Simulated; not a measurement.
# TiO2 (Pbcn): O_i (6-fold void), q = 0, part 2 of 2

Aim: the structure, spin and electronic states of O_i (6-fold void) in TiO2 (Pbcn) with charge 0. The model is a cell of 96 host atoms with 1 O put in.

Plane-wave PAW DFT, r2SCAN and PBEsol; relaxation and single points of a defect supercell.

So far: The starting structure; Relaxation, r2SCAN.

## 3. Single point on the relaxed structure

Level of this step: plane-wave PAW DFT, r2SCAN; single point of a neutral defect supercell on the structure relaxed with r2SCAN; PAW set soft_1.

The relaxed structure is kept and the sampling changed to a 2×2×2 shifted mesh. This run also reports how far each state near the gap is spread, and the spin density at the nuclei.

The sampling is now a 2×2×2 shifted mesh.

Contents of q0_M2.point/input.yaml:

```yaml
crystal:
  checkpoint: "../q0_M2.relax.run"
  host: checkpoint
basis:
  ecutwfc: 500
  xc_grid: 2
hamiltonian:
  xc: r2scan
  pseudopotentials: { kind: paw, paw: { folder: soft_1 } }
kpoints:
  mp_grid: { grid: [2, 2, 2], shift: [0.5, 0.5, 0.5] }
magnetization:
  spin_polarized: true
  initial_magnetization: 2
  spin_locking: { lock_magnetization: hard }
scf:
  occupations: { method: fermi_dirac, width: 0.01 }
  max_iter: 60
output:
  forces: true
  eigenvalues: true
  charged_corrections:
    epsilon: [8.12, 6.56, 7.66]
    static_epsilon: [96.87, 32.6, 88.34]
    defect_position: [0.0, 0.308589, 0.375]
  eigenstates: { localisation: true }
  populations: true
  efg: {}
  band_densities: [{ bands: [v1, v1] }, { bands: [c1, c1] }]
  write_density: true
  write_potential: true
  volumetric_format: npy
  elf: true
checkpoint:
  read: "../q0_M2.relax.run"
  write: "../q0_M2.point.run"
  compress: false
  write_wavefunctions: false
  write_every: 100000
```

Command:

```bash
$ dft run input.yaml --threads 32 --pin off --max-ram 56524MiB --backend cuda --events-out ev --progress --plain --runs-dir out --max-vram 78GiB
```

Numbers of over 12 decimals in the logs are rounded to 6 here.

The program printed:

```text
[...]
crystal.checkpoint: the structure is that of <dir>, a `relax` run, at its step 28: its result, under r2scan at a charge of 0 e; 97 atoms read, 0 with a starting moment; crystal.structure_sha256 for this input is
[...]
Crystal: 97 atoms, lattice volume = 981.528 Å³
Basis set: ecut = 500 eV, 24899 PW (Γ), exchange–correlation on 144×162×144 points (8 copies of the dense FFT grid, shifted against one another)
Bands: 485, of which v1, the nominal top of the filled ones, is band 387 counted from 1 (386 counted from 0)
Symmetry: 1 space group operations
[...]
k-points: 4 of 8 (time reversal used)
[...]
Stability of the state it starts from, as read at its close in the collinear treatment: not read, because the mixer in use, unlike msr1, does not test its closes by its own steps (another_mixer); its run was given moments
Starting moments: Σ|m| = 2 μB on 97 of 97 sites; this step starts from the density that it was given
[...]
iter 1 solved again at ethr=9.73e-8 eV; its pass at ethr=3.10e-3 eV (dr2=7.53e-4 eV) is discarded
SCF iter   1: F=—  HF=-117243.644471 eV  |F-HF|=—  |Δ(HF+E_count)|=         —  Δρ=7.27e-5 (↑6.48e-5 ↓7.27e-5)  dr2=1.15e-4  dr2_τ=1.39e-6  dr2_m=4.56e-6  M=2.000 μB ∫|m|=2.291 μB  β_m=1.20  ethr=9.73e-8  ⟨swp⟩=4.0  Hψ=24756  notcnv=0
[...]
SCF 1 converged in 7 iterations: F = -117243.651197 eV  dr2 = 3.46e-8
[...]
SCF converged after 7 iterations
[...]
--- Löwdin populations: 97 sites ---
  site symbol       q [e]    m [muB]
     0     Ti     10.5009    -0.0232
     1     Ti     10.5334    -0.0375
  [... 1 atom left out ...]
     3     Ti     10.5061    -0.0158
  [... 1 atom left out ...]
     5      O      6.7090     0.0154
  [... 1 atom left out ...]
     7      O      6.6120     0.3075
  [... 3 atoms left out ...]
    11      O      6.7017     0.0076
  [... 36 atoms left out ...]
    48     Ti     10.5113    -0.0164
  [... 5 atoms left out ...]
    54      O      6.6331     0.3139
  [... 1 atom left out ...]
    56      O      6.5920     0.3474
  [... 7 atoms left out ...]
    64      O      6.7078     0.0067
  [... 31 atoms left out ...]
    96      O      6.3632     0.9900
  spilling = 0.003212 (of n_electrons = 774.000000)
--- Band densities, each state counted as filled ---
  window                                       electrons  max residual (eV)  cut levels
  bands: [v1, v1]                    1.000000 + 1.000000             5.2e-5           0
  bands: [c1, c1]                    1.000000 + 1.000000             5.3e-5           0
```

Wall time 13 s (1 × NVIDIA GB200 with 32 threads of Arm Neoverse V2, shared host); peak memory 3.6 GiB.

Under r2SCAN at a 2×2×2 shifted mesh the largest force component on this structure is 0.02 eV/Å.

States next to the filling edge at the first k-point, on the run's own zero (eigenstates.tsv). The participation number counts the atoms that a state is spread over, of 97; bands count from 0.

```csv
spin,band,energy (eV),occupation,participation,largest share on,share
down,380,8.442,1.00,48.1,O48,0.05
down,381,8.454,1.00,46.8,O33,0.04
down,382,8.472,1.00,49.2,O23,0.05
down,383,8.487,1.00,53.8,O84,0.04
down,384,8.541,1.00,61.9,O70,0.03
down,385,9.024,1.00,10.4,O8,0.21
down,386,10.679,0.00,7.1,O97,0.29
down,387,10.772,0.00,5.8,O97,0.35
down,388,11.816,0.00,39.2,Ti14,0.05
down,389,11.827,0.00,37.3,Ti4,0.06
down,390,11.841,0.00,37.9,Ti4,0.05
up,382,8.451,1.00,48.0,O96,0.05
up,383,8.455,1.00,44.9,O43,0.05
up,384,8.478,1.00,42.6,O84,0.06
up,385,8.567,1.00,52.9,O82,0.05
up,386,8.966,1.00,6.7,O97,0.25
up,387,9.155,1.00,6.7,O8,0.25
up,388,11.816,0.00,38.1,Ti14,0.05
up,389,11.820,0.00,38.6,Ti4,0.07
up,390,11.838,0.00,38.1,Ti75,0.05
up,391,11.857,0.00,36.5,Ti87,0.05
up,392,11.881,0.00,35.5,Ti63,0.05
```

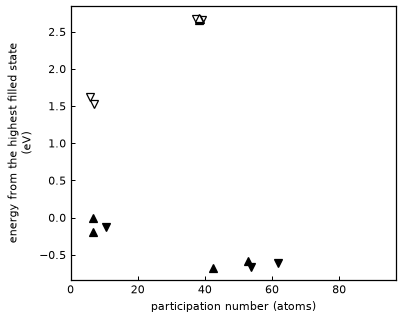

States next to the filling edge at the first k-point: energy against spread. Filled marks are occupied, open marks empty; triangles up and down are the spins.

Under r2SCAN at the first k-point of a 2×2×2 shifted mesh, the highest filled state is spin up, spread over 7 of 97 atoms, and the lowest empty one, 1.52 eV above it, is spin down, spread over 7 of 97 atoms.

The largest moments in the atoms' spheres: O97 0.90, O57 0.31, O55 0.28, O8 0.28, O5 0.03, O81 0.02 μB.

Contact couplings A = (2/3) μ0 ge μB gN μN ρs / (2S h), for each element's most abundant magnetic isotope:

```csv
atom,isotope,distance from the centre (Å),contact spin density (e/Å³),A (MHz)
O97,17O,0.87,0.860,-38.6
O57,17O,2.28,0.690,-31.0
O8,17O,2.38,0.505,-22.7
O55,17O,2.31,0.413,-18.6
O5,17O,4.76,0.0978,-4.4
Ti49,47Ti,2.29,-0.200,3.7
Ti2,47Ti,2.66,-0.188,3.5
O58,17O,4.80,0.0526,-2.4
O81,17O,4.53,0.0447,-2.0
O79,17O,4.28,0.0382,-1.7
```

## 4. Levels and charges at this geometry, PBEsol

PBEsol on the same structure is run to see how far the result rests on the functional, though not on the errors that semilocal functionals share; the sampling changes too, to one point at (¼, ¼, ¼), so differences hold both changes. This run also reports how far each state near the gap is spread, and the spin density at the nuclei.

The sampling is now one point at (¼, ¼, ¼).

q0_M2.pbesol/input.yaml, as its differences from q0_M2.point/input.yaml of step 3:

```diff
@@ -4,9 +4,9 @@
 basis:
-  ecutwfc: 500
+  ecutwfc: 420
   xc_grid: 2
 hamiltonian:
-  xc: r2scan
-  pseudopotentials: { kind: paw, paw: { folder: soft_1 } }
+  xc: pbesol
+  pseudopotentials: { kind: paw, paw: { folder: soft_1 }, xc_functional: pbe }
 kpoints:
-  mp_grid: { grid: [2, 2, 2], shift: [0.5, 0.5, 0.5] }
+  mp_grid: { grid: [1, 1, 1], shift: [0.25, 0.25, 0.25] }
 magnetization:
@@ -34,4 +34,3 @@
 checkpoint:
-  read: "../q0_M2.relax.run"
-  write: "../q0_M2.point.run"
+  write: "../q0_M2.pbesol.run"
   compress: false
```

The program printed:

```text
[...]
Crystal: 97 atoms, lattice volume = 981.528 Å³
Basis set: ecut = 420 eV, 19195 PW (Γ), exchange–correlation on 128×150×144 points (8 copies of the dense FFT grid, shifted against one another)
Bands: 485, of which v1, the nominal top of the filled ones, is band 387 counted from 1 (386 counted from 0)
Symmetry: 1 space group operations
[...]
k-points: 1
[...]
Starting moments: Σ|m| = 2 μB on 4 of 97 sites
[...]
SCF iter   1: F=—  HF=-115752.779513 eV  |F-HF|=—  |Δ(HF+E_count)|=         —  Δρ=3.23e-2 (↑3.23e-2 ↓3.18e-2)  dr2=4.68e1  dr2_m=1.55e-1  M=2.000 μB ∫|m|=2.076 μB  β_m=0.30  ethr=3.10e-3  ⟨swp⟩=4.0  Hψ=2943  notcnv=0  defer=6
[...]
SCF iter   6: F=—  HF=-115749.166869 eV  |F-HF|=—  |Δ(HF+E_count)|=   4.30e-2  Δρ=9.19e-4 (↑7.94e-4 ↓9.19e-4)  dr2=2.57e-2  dr2_m=9.15e-4  M=2.000 μB ∫|m|=2.142 μB  β_m=0.71  ethr=1.57e-5  ⟨swp⟩=6.0  Hψ=1393  notcnv=0  defer=164
[...]
SCF 1 converged in 15 iterations: F = -115749.178532 eV  dr2 = 1.60e-8
[...]
SCF converged after 15 iterations
[...]
--- Löwdin populations: 97 sites ---
  site symbol       q [e]    m [muB]
     0     Ti     10.6171    -0.0141
     1     Ti     10.6503    -0.0132
  [... 1 atom left out ...]
     3     Ti     10.6224    -0.0043
  [... 1 atom left out ...]
     5      O      6.6490     0.0169
  [... 1 atom left out ...]
     7      O      6.5569     0.2908
  [... 3 atoms left out ...]
    11      O      6.6424     0.0089
  [... 36 atoms left out ...]
    48     Ti     10.6285     0.0061
  [... 5 atoms left out ...]
    54      O      6.5758     0.3090
  [... 1 atom left out ...]
    56      O      6.5384     0.3191
  [... 7 atoms left out ...]
    64      O      6.6481     0.0076
  [... 31 atoms left out ...]
    96      O      6.3490     0.8933
  spilling = 0.003277 (of n_electrons = 774.000000)
--- Band densities, each state counted as filled ---
  window                                       electrons  max residual (eV)  cut levels
  bands: [v1, v1]                    1.000000 + 1.000000             3.9e-5           0
  bands: [c1, c1]                    1.000000 + 1.000000             3.9e-5           0
```

Run time: 7.2 s. Hardware: 1 × NVIDIA GB200 with 32 threads; peak memory 2.3 GiB.

Reading the cycles: dr2 is the Hartree energy of the density residual (eV), the measure of convergence; HF is the Harris–Foulkes estimate of the energy, which meets the free energy F at convergence.

Under PBEsol at one point at (¼, ¼, ¼) the largest force component on this structure is 0.16 eV/Å, so it isn't at rest in these settings.

Under PBEsol at one point at (¼, ¼, ¼), the highest filled state is spin up, spread over 7 of 97 atoms, and the lowest empty one, 0.92 eV above it, is spin down, spread over 7 of 97 atoms.

The largest moments in the atoms' spheres: O97 0.80, O57 0.28, O55 0.27, O8 0.26, O5 0.03, O81 0.02 μB.

Isotropic hyperfine couplings from the contact spin densities (Fermi contact term with core polarisation, no dipolar part), the largest:

```csv
atom,isotope,distance from the centre (Å),contact spin density (e/Å³),A (MHz)
O57,17O,2.28,0.390,-17.5
O8,17O,2.38,0.270,-12.1
O97,17O,0.87,0.266,-12.0
O55,17O,2.31,0.190,-8.5
O5,17O,4.76,0.0733,-3.3
```

From the caveats of place-levels on the r2SCAN run of this state at a 2×2×2 shifted mesh, each cut to its opening words:

- charge 0 (2 μB): its displacements don't fall off away from the defect: farther atoms stand 0.012 Å off the host's places
- charge 0 (2 μB): flagged: stability check not made

## 5. Outcome

| Quantity | Value |
| --- | --- |
| charge | 0 |
| total moment | 2.00 μB, locked in the input |
| energy over the lowest state of this charge, uncorrected | 1.80 eV |
| energy gained in the first finished relaxation of this state as set up | 4.64 eV, from the start as set up |
| largest displacement from the places given at the start (r2SCAN) | 0.86 Å |
| neighbours of O97 (r2SCAN) | Ti 1.96, O 1.99, O 2.02, O 2.06, Ti 2.25, O 2.58, O 2.59, Ti 2.60 Å |
| highest filled state at the first k-point (r2SCAN, 2×2×2 shifted mesh) | spin up, spread over 7 of 97 atoms |
| lowest empty state at the first k-point (r2SCAN, 2×2×2 shifted mesh) | 1.52 eV above it, spin down, spread over 7 of 97 atoms |
| largest moment in an atom's sphere (r2SCAN, 2×2×2 shifted mesh) | 0.90 μB on O97 |
| largest contact hyperfine coupling (r2SCAN, 2×2×2 shifted mesh) | -39 MHz (17O, O97) |
| highest filled state at the first k-point (PBEsol, one point at (¼, ¼, ¼)) | spin up, spread over 7 of 97 atoms |
| lowest empty state at the first k-point (PBEsol, one point at (¼, ¼, ¼)) | 0.92 eV above it, spin down, spread over 7 of 97 atoms |
| largest moment in an atom's sphere (PBEsol, one point at (¼, ¼, ¼)) | 0.80 μB on O97 |

What this shows: At charge 0 the cell relaxes by 4.64 eV from its start (a figure that depends in part on that start) in its first finished relaxation; after the last one (r2SCAN) atoms stand up to 0.86 Å from the places given at the start; at the first k-point (r2SCAN, 2×2×2 shifted mesh) the highest filled state is spread over 7 of 97 atoms and the lowest empty one lies 1.52 eV above it. place-levels (r2SCAN) holds charge 0 at 0 μB (lowest) and 2 μB (1.80 eV over the lowest), and puts (+1/0) at 0.89 eV and (0/−1) at 2.60 eV (no change of the lowest state) above the valence top, with a gap of 3.05 eV. Another run of this charge, with another spin or start, lies 1.80 eV lower under r2SCAN at a 2×2×2 shifted mesh, so this is not the ground state. The energy fell by 4.637 eV from the randomly displaced start; against the sites as typed, O97 ends farthest off, by 0.86 Å, once the mean shift is taken out. O97 ends 0.87 Å from where it was put, so the defect's name tells the start alone. What this leaves open (r2SCAN results): r2SCAN makes the gap too small and tends to spread out bound carriers.

[Logs are printed without paths, hosts, clocks, repeated set-up lines and the standing remarks that a program may print on its own settings, such as how far it seeks lower states.]

[Hosts, paths, dates, database ids (printed as entryN), source tags and the programs' standing remarks are cut or masked in the printed files.]

[A defect's name tells the site on which it was built; relaxed atoms can leave that site.]

[For some hosts the program warned that the k-mesh of the response run may be too coarse for force constants and the static dielectric constant; such warnings are not shown here.]
